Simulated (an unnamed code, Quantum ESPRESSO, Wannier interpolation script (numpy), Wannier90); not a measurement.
# CoS2: intrinsic spin Hall effect, part 2 of 2

How well does CoS2 turn a charge current into a spin current?

Quantum ESPRESSO and Wannier90; PBE, plane waves, spinors with spin–orbit coupling; Wannier interpolation.

So far. Step 2 (Self-consistent run): The moments are lost.

### 7. Check of the interpolation

Level of this step: PBE plane-wave DFT on spinors with spin-orbit coupling, PseudoDojo norm-conserving fully relativistic potentials; Wannier interpolation (Wannier90).

Before any sum the model is held against the path.

Contents of w.win:

```
(the same file with)
geninterp = true
```

Run with:

```
OMP_NUM_THREADS=1 postw90.x w > geninterp.out
```

The log of the run:

```text
[excerpt: banners, tables of k-points and intermediate centres left out]
                                    SYSTEM
                                    ------
                              Lattice Vectors (Ang)
                    a_1     1.604863   0.926568   7.100126
                    a_2    -1.604863   0.926568   7.100126
                    a_3     0.000000  -1.853136   7.100126
                   Unit Cell Volume:      63.34796  (Ang^3)
                        Reciprocal-Space Vectors (Ang^-1)
                    b_1     1.957546   1.130189   0.294980
                    b_2    -1.957546   1.130189   0.294980
                    b_3     0.000000  -2.260379   0.294980
 *----------------------------------------------------------------------------*
 |   Site       Fractional Coordinate          Cartesian Coordinate (Ang)     |
 +----------------------------------------------------------------------------+
 | co   1   0.00000   0.00000   0.00000   |    0.00000   0.00000   0.00000    |
 | s    1   0.60707   0.60707   0.60707   |   -0.00000   0.00000  12.93088    |
 | s    2   0.39293   0.39293   0.39293   |    0.00000   0.00000   8.36949    |
 *----------------------------------------------------------------------------*
 *-------------------------------- POSTW90 -----------------------------------*
 |  Number of Wannier Functions               :                28             |
 |  Number of electrons per state             :                 1             |
 |  Scissor shift applied to conduction bands :             0.000             |
 |  Number of valence bands                   :       not defined             |
 |  Fermi energy (eV)                         :             0.000             |
 |  Output verbosity (1=low, 5=high)          :                 1             |
[... cut ...]
 *----------------------------------------------------------------------------*
 *----------------------------------------------------------------------------*
 *------------------------Generic Band Interpolation--------------------------*
 |  Compute Properties at given k-points      :                 T             |
 |  Calculate band gradients                  :                 F             |
 |  Write data into a single file             :                 T             |
 *----------------------------------------------------------------------------*
 *---------------------------------- K-MESH ----------------------------------*
 +----------------------------------------------------------------------------+
 |                    Distance to Nearest-Neighbour Shells                    |
 |                    ------------------------------------                    |
 |          Shell             Distance (Ang^-1)          Multiplicity         |
 |          -----             -----------------          ------------         |
 +----------------------------------------------------------------------------+
 | The b-vectors are chosen automatically                                     |
 | The following shells are used:                       1,  3                 |
 +----------------------------------------------------------------------------+
 |                        Shell   # Nearest-Neighbours                        |
 |                        -----   --------------------                        |
 |                          1               2                                 |
 |                          2               6                                 |
 +----------------------------------------------------------------------------+
 | Completeness relation is fully satisfied [Eq. (B1), PRB 56, 12847 (1997)]  |
 +----------------------------------------------------------------------------+
 |                  b_k Vectors (Ang^-1) and Weights (Ang^2)                  |
 |                  ----------------------------------------                  |
 |            No.         b_k(x)      b_k(y)      b_k(z)        w_b           |
 |            ---        --------------------------------     --------        |
 +----------------------------------------------------------------------------+
 |                           b_k Directions (Ang^-1)                          |
 |                           -----------------------                          |
 |            No.           x           y           z                         |
 |            ---        --------------------------------                     |
 +----------------------------------------------------------------------------+
 Reading restart information from file w.chk :
 written on   at 22:15:44 ... done
 *---------------------------------------------------------------------------*
 |                      Generic Band Interpolation routines                  |
 *---------------------------------------------------------------------------*
 |                                All done.                                  |
 *---------------------------------------------------------------------------*
 *===========================================================================*
 *===========================================================================*
 All done: postw90 exiting
```

Wannier model against the run's bands. Electronic bands along the path, in eV, zero at the Fermi level; # counts the bands kept:

```csv
point,#15,#16,#17,#18,#19,#20,#21,#22
Γ,0.40,0.40,0.48,0.48,2.71,2.71,2.72,2.72
T,0.41,0.41,0.49,0.49,2.70,2.70,2.71,2.71
H2,-0.36,-0.36,-0.28,-0.28,1.51,1.51,1.58,1.58
H0,-0.36,-0.36,-0.28,-0.28,1.46,1.46,1.62,1.62
L,-0.82,-0.82,-0.51,-0.51,2.14,2.14,2.26,2.26
Γ,0.40,0.40,0.48,0.48,2.71,2.71,2.72,2.72
```

The same for DFT:

```csv
point,#15,#16,#17,#18,#19,#20,#21,#22
Γ,0.40,0.40,0.48,0.48,2.71,2.71,2.72,2.72
T,0.41,0.41,0.49,0.49,2.70,2.70,2.71,2.71
H2,-0.35,-0.35,-0.28,-0.28,1.41,1.41,1.52,1.52
H0,-0.35,-0.35,-0.28,-0.28,1.41,1.41,1.52,1.52
L,-0.82,-0.82,-0.50,-0.50,2.22,2.22,2.31,2.31
Γ,0.40,0.40,0.48,0.48,2.71,2.71,2.72,2.72
```

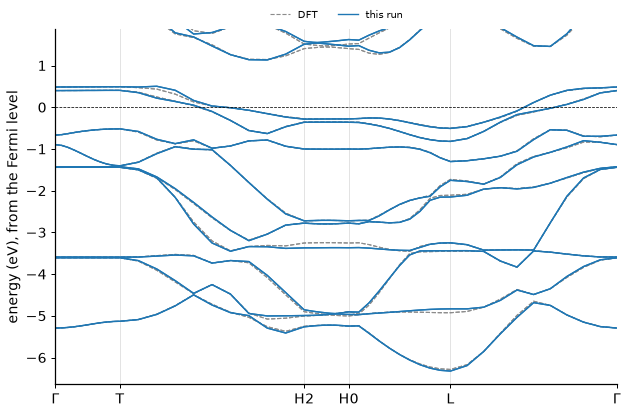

Electronic bands along the path; dashed: DFT.

This step gave:

```
miss along the path near the Fermi energy, r.m.s.  : 0.0193 eV
miss along the path near the Fermi energy, largest : 0.1077 eV
```

### 8. Interpolation on dense meshes

The spin Berry curvature peaks sharply where spin–orbit coupling splits states near the Fermi energy, so the sum is repeated on finer meshes, and a temperature smooths the occupation step.

A script takes Wannier90's subspace and gauge as they are, with no iterations of its own, and reads the exact spin matrices. Pairs of states closer than 0.02 eV are damped in the spin and orbital sums (the key broadening serves the optics alone). Meshes are rounded to multiples of the Wannier mesh, and the results are averaged over the point group, which imposes its zeros and equalities. Vectors are given as (σ_yz, σ_zx, σ_xy). The axis is that of the majority spin, which the programs print as a positive magnetization (up less down electrons); the magnetic moment of electrons points against their spin, so papers that count along it give the other sign.

Contents of berry.in:

```
seed = w
model = wannier90
reduce_mesh = true
fermi_energy = 5.57902
temperature = 300
threads = 4
electrons = 21
meshes = 30 30 30  60 60 60  90 90 90
outer_window = -9.37 17.97
frozen_window = -9.37 8.58
broadening = 0.2
```

Run with:

```
python berry.py berry.in
```

The log of the run:

```text
Wannier interpolation of Berry-phase quantities

 bands 44, functions 28, k-points 125 (5 5 5), neighbours 8
 states in the outer window: 38 to 42; frozen: 26 to 26
 subspace: Omega_I = 28.0661 A^2 [...]; least singular value of the projections 2.09e-01; [...]; share on the trial orbitals 0.9706
 total spread 39.6024 A^2
   n      centre (A)                     spread (A^2)
   1    0.0000    0.0001    0.0000     4.1601
   2    0.0000    0.0000    0.0000     4.1601
   3    0.0000    0.0000    0.0000     0.5952
   4    0.0000    0.0000    0.0000     0.5952
   5    0.0000    0.0000    0.0000     0.5951
   6    0.0000    0.0000    0.0000     0.5951
[...]
sums are averaged over 24 operations of the point group (12 with time reversal)
 Fermi level of the model for 21 electrons at 300 K: 5.5850 eV (+6 meV from the typed one)
 model ready after 7 s

 anomalous Hall conductivity at the Fermi level (S/cm)
   mesh            T = 0: yz          zx          xy    |  T: yz          zx          xy       seconds   points summed
   30   30   30          0.0         0.0         0.0  |         0.0         0.0         0.0      10.8     27000
   60   60   60          0.0         0.0         0.0  |         0.0         0.0         0.0       9.7     23625
   90   90   90          0.0         0.0         0.0  |         0.0         0.0         0.0      29.0     72500
 mesh 30 30 30: spin Hall z:xy x:yz y:zx    -287.1      33.5      13.2; orbital     191.1    -204.4    1311.1; Nernst   0.000   0.000   0.000
 mesh 60 60 60: spin Hall z:xy x:yz y:zx    -286.5      33.3      13.1; orbital     191.1    -204.8    1311.3; Nernst   0.000   0.000   0.000
 mesh 90 90 90: spin Hall z:xy x:yz y:zx    -286.4      33.3      13.0; orbital     191.1    -204.7    1311.3; Nernst   0.000   0.000   0.000
 largest part removed by the averaging on the shifted mesh 30 30 30 (noise of model and mesh): ahc 0, shc 0, ohc 2

 at the Fermi level, T = 300 K: states below 21.000, density of states 4.375 /eV a cell
[...]
plasma energies xx yy zz (eV):    2.228    2.228    0.730
[...]
spin Hall conductivity ((hbar/e) S/cm); rows current, columns field
   x        50.1        0.0        0.0
             0.0      -50.1       33.3
             0.0      -13.0        0.0
   y         0.0      -50.1      -33.3
           -50.1        0.0        0.0
            13.0        0.0        0.0
   z         0.0     -286.4        0.0
           286.4        0.0        0.0
             0.0        0.0        0.0
 orbital (atom-centred) Hall conductivity ((hbar/e) S/cm); rows current, columns field
   x       449.1        0.0        0.0
             0.0     -449.1     -204.7
             0.0    -1311.3        0.0
   y         0.0     -449.1      204.7
          -449.1        0.0        0.0
          1311.3        0.0        0.0
   z         0.0      191.1        0.0
          -191.1        0.0        0.0
             0.0        0.0        0.0
[...]
done after 57 s
```

Wall time 57 s (4 threads); peak memory 0.43 GiB; 3.7 min of CPU time.

The model follows the run's bands within 1.5 eV of the Fermi energy to 19 meV r.m.s. and 108 meV at worst, inside the 50 and 400 meV that were set as limits.

On the meshes from coarse to fine the spin Hall component z:xy at 300 K reads -287, -286 and -286 (hbar/e) S/cm. The last step changes it by under 1 %, so at the Fermi energy the sum has settled for this model.

T = 300 K, mesh [90, 90, 90]. Spin Hall conductivity against shift of the Fermi energy, zero at the neutral filling; values in (hbar/e) S/cm:

```csv
shift of the Fermi energy (eV),z:xy,x:yz,y:zx
-1.4,-76.3,8.70,8.80
-1.2,-197,10.6,8.10
-1.0,-560,22.6,13.2
-0.8,25.6,-17.8,-16.4
-0.6,-54.8,5.30,4.00
-0.4,46.6,6.1,1.1
-0.2,-374,5.1,2.7
0.0,-286,33.3,13.0
0.2,-31.2,9.5,4
0.4,327,-1.8,-7.1
0.6,-4.20,-4.6,-4.6
0.8,-6.1,-4.6,-4.6
1.0,-6.1,-4.6,-4.6
1.2,-6.20,-4.5,-4.5
1.4,-9.70,-4.30,-4.3
```

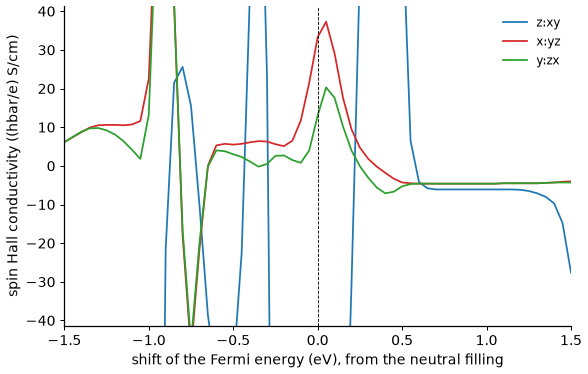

Spin Hall conductivity against shift of the Fermi energy. Below 1 eV the curve runs off the scale.

Lorentzian half width 0.2 eV; sound only where both levels lie in the frozen window. Interband conductivity against photon energy:

```csv
photon energy (eV),Re xx = Re yy (S/cm),Re zz (S/cm)
0.000,1082,233
0.500,1111,234
1.000,3248,320
1.500,3490,588
2.000,4816,690
2.500,4984,1005
3.000,4066,1023
3.500,3382,1614
4.000,3196,4747
4.500,2226,3457
5.000,1971,2226
5.500,1899,3402
6.000,2003,3752
```

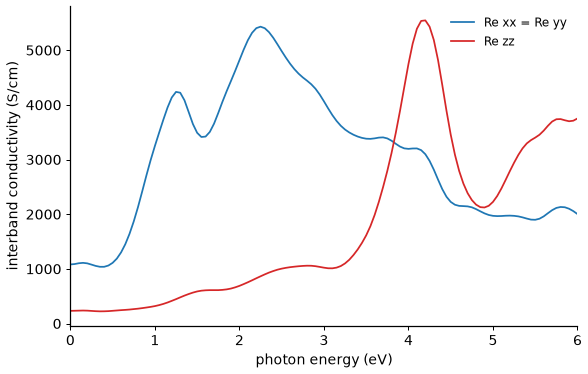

Interband conductivity against photon energy.

### 9. Spin Hall conductivity by postw90

postw90 gives one component by its own formula, as a check of size and sign.

Contents of w.win:

```
(the same file with)
berry = true
berry_task = shc
shc_method = qiao
berry_kmesh = 20 20 20
shc_alpha = 2
shc_beta = 3
shc_gamma = 1
kubo_adpt_smr = false
kubo_smr_fixed_en_width = 0.05
fermi_energy_min = 4.5790
fermi_energy_max = 6.5790
fermi_energy_step = 0.1
```

Run with:

```
OMP_NUM_THREADS=1 mpirun -n 4 postw90.x w > shc.out
```

The log of the run:

```text
[excerpt: banners, tables of k-points and intermediate centres left out]
                                    SYSTEM
                                    ------
                              Lattice Vectors (Ang)
                    a_1     1.604863   0.926568   7.100126
                    a_2    -1.604863   0.926568   7.100126
                    a_3     0.000000  -1.853136   7.100126
                   Unit Cell Volume:      63.34796  (Ang^3)
                        Reciprocal-Space Vectors (Ang^-1)
                    b_1     1.957546   1.130189   0.294980
                    b_2    -1.957546   1.130189   0.294980
                    b_3     0.000000  -2.260379   0.294980
 *----------------------------------------------------------------------------*
 |   Site       Fractional Coordinate          Cartesian Coordinate (Ang)     |
 +----------------------------------------------------------------------------+
 | co   1   0.00000   0.00000   0.00000   |    0.00000   0.00000   0.00000    |
 | s    1   0.60707   0.60707   0.60707   |   -0.00000   0.00000  12.93088    |
 | s    2   0.39293   0.39293   0.39293   |    0.00000   0.00000   8.36949    |
 *----------------------------------------------------------------------------*
 *-------------------------------- POSTW90 -----------------------------------*
 |  Number of Wannier Functions               :                28             |
 |  Number of electrons per state             :                 1             |
 |  Scissor shift applied to conduction bands :             0.000             |
 |  Number of valence bands                   :       not defined             |
 |  Fermi energy     :      21 steps from    4.579 to    6.579 eV             |
 |  Output verbosity (1=low, 5=high)          :                 1             |
[... cut ...]
 +----------------------------------------------------------------------------+
 | Completeness relation is fully satisfied [Eq. (B1), PRB 56, 12847 (1997)]  |
 +----------------------------------------------------------------------------+
 |                  b_k Vectors (Ang^-1) and Weights (Ang^2)                  |
 |                  ----------------------------------------                  |
 |            No.         b_k(x)      b_k(y)      b_k(z)        w_b           |
 |            ---        --------------------------------     --------        |
 +----------------------------------------------------------------------------+
 |                           b_k Directions (Ang^-1)                          |
 |                           -----------------------                          |
 |            No.           x           y           z                         |
 |            ---        --------------------------------                     |
 +----------------------------------------------------------------------------+
 Reading restart information from file w.chk :
 written on   at 22:15:44 ... done
 Reading overlaps from w.mmn in get_AA_R
 Reading spin matrices from w.spn in get_SS_R : Created
 Reading spin matrices from w.spn in get_SHC_R : Created
 Reading overlaps from w.mmn in get_SHC_R
 Properties calculated in module  b e r r y
   * Spin Hall Conductivity
     Qiao's SHC (Phys.Rev.B 98.214402)
     Fermi energy scan
 Calculation started
   k-points       wall      diff
 Interpolation grid: 20 20 20
 Using fixed smearing
       fixed smearing width    0.050 eV
 Output data files related to Spin Hall conductivity:
   * w-shc-fermiscan.dat
 All done: postw90 exiting
```

T = 0 K, mesh [20, 20, 20]. Table of spin Hall conductivity, x:yz by shift of the Fermi energy, zero at the Fermi energy typed for the model:

```csv
shift of the Fermi energy (eV),"spin Hall conductivity, x:yz ((hbar/e) S/cm)"
-1.000,-12
-0.900,45.9
-0.800,-12.5
-0.700,-13.9
-0.600,15.2
-0.500,15
-0.400,17.4
-0.300,19.5
-0.200,13.6
-0.100,20.1
0.000,36.6
0.100,59.7
0.200,18.8
0.300,5.5
0.400,2.4
0.500,-8.5
0.600,-8.5
0.700,-8.5
0.800,-8.5
0.900,-8.5
1.000,-8.5
```

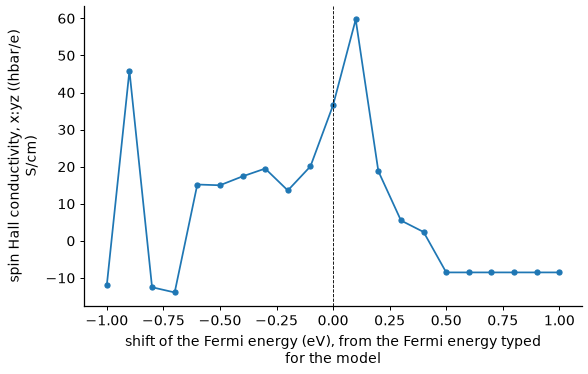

Spin Hall conductivity, x:yz against shift of the Fermi energy.

The scan is centred on the Fermi energy typed for the model. At zero temperature and on this coarse mesh it is a rough check: at zero shift it gives 36.6, and the dense sum at 300 K gave 33.3 for this component. The two also damp close pairs of states differently (0.05 and 0.02 eV), which matters where spin–orbit splittings are that small.

### 10. By hand

The volume an atom is 21.12 Å³, and its cube root, d = 2.76 Å, serves as a length scale. One conductance quantum over that length gives (e²/h)/d = 3.874×10⁻⁵ S / 2.76×10⁻⁸ cm = 1404 S/cm. The computed -286 (ħ/e) × S/cm is -0.20 of that. For a sample with a resistivity of 50 μΩ cm (σ = 2×10⁴ S/cm, a value assumed for the example) the spin Hall angle, θ = (2e/ħ) σ_s/σ, would be 2 × -286/20000 = -2.9 %; authors who leave out the factor 2 quote half of that.

### 11. Results

| Property | Result |
| --- | --- |
| state | non-magnetic |
| spin Hall conductivity z:xy (spin:current,field) at 300 K | -286 (hbar/e) S/cm |
| Wannier functions | 28, miss along the path 19 meV r.m.s. near the Fermi energy |

The spin Hall conductivity z:xy is -286 (hbar/e) S/cm. Only the intrinsic part is computed; wherever there are carriers, scattering adds side-jump and skew parts of either sign. The typed moments were lost or fell under 0.15 μB, so the values are those of a state taken as non-magnetic. The cell comes from a database of computed structures and need not be a phase that has been made.

[Logs and program files are shortened in this print: banners, set-up blocks, solver, clock and traceback lines can be left out without a mark of their own.]

[Logs are printed without paths, hosts, clocks, repeated set-up lines and the standing remarks that a program may print on its own settings, such as how far it seeks lower states.]

[Hosts, paths, dates, database ids (printed as entryN), source tags and the programs' standing remarks are cut or masked in the printed files.]

[Where a cell is said to come from a database of computed structures, the database is the Materials Project.]

[Lattice constants of own cells that a recipe calls measured were typed without a cited source.]

[This study's Quantum ESPRESSO runs used version 7.5.]
